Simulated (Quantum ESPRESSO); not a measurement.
# Neighbours in Ta₃Au, shell by shell

Ta₃Au, cubic, space group Pm3̄n (No. 223), a = 5.126 Å. Cell and atoms were relaxed with LDA in Quantum ESPRESSO.

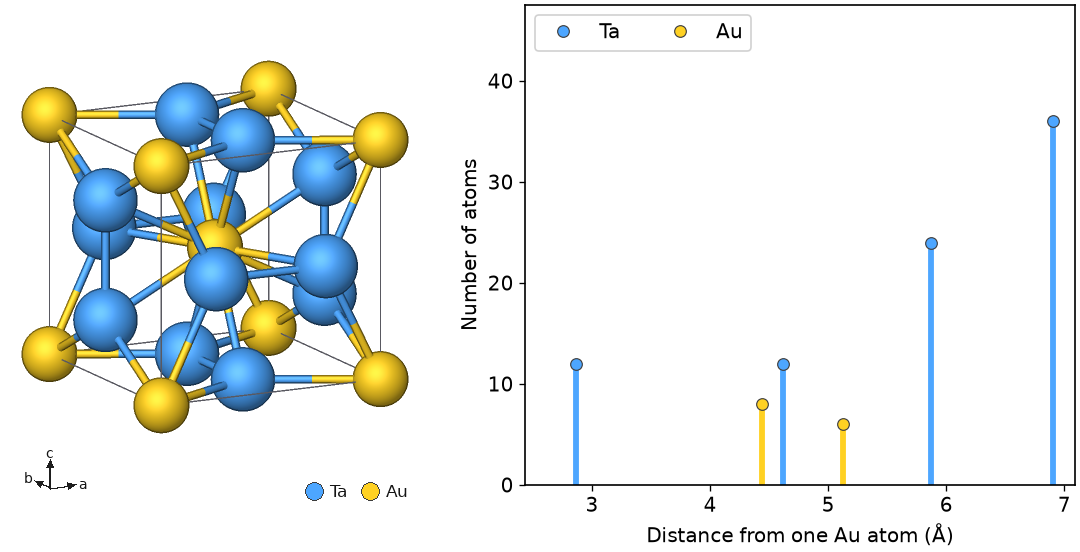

Counting outward from one Au, the atoms come in shells: 12 Ta at 2.87 Å, 8 Au at 4.44 Å, 12 Ta at 4.62 Å and 6 Au at 5.13 Å. A pair distribution function has its peaks at these distances, each broadened by the atoms' motion. The nearest other Au atoms lie 4.44 Å away, 1.55 times as far as the first shell.

| distance (Å) | element | atoms |
| --- | --- | --- |
| 2.865 | Ta | 12 |
| 4.439 | Au | 8 |
| 4.620 | Ta | 12 |
| 5.126 | Au | 6 |
| 5.872 | Ta | 24 |
| 6.900 | Ta | 36 |

Run time: 5.3 min on 4 MPI ranks of Arm Neoverse V2, shared host (Quantum ESPRESSO's pw.x, cell relaxation, LDA, Ta3Au, 8 atoms, k-mesh 6×6×6, cutoff 870.8 eV).

[This study's Quantum ESPRESSO runs used version 7.5.]
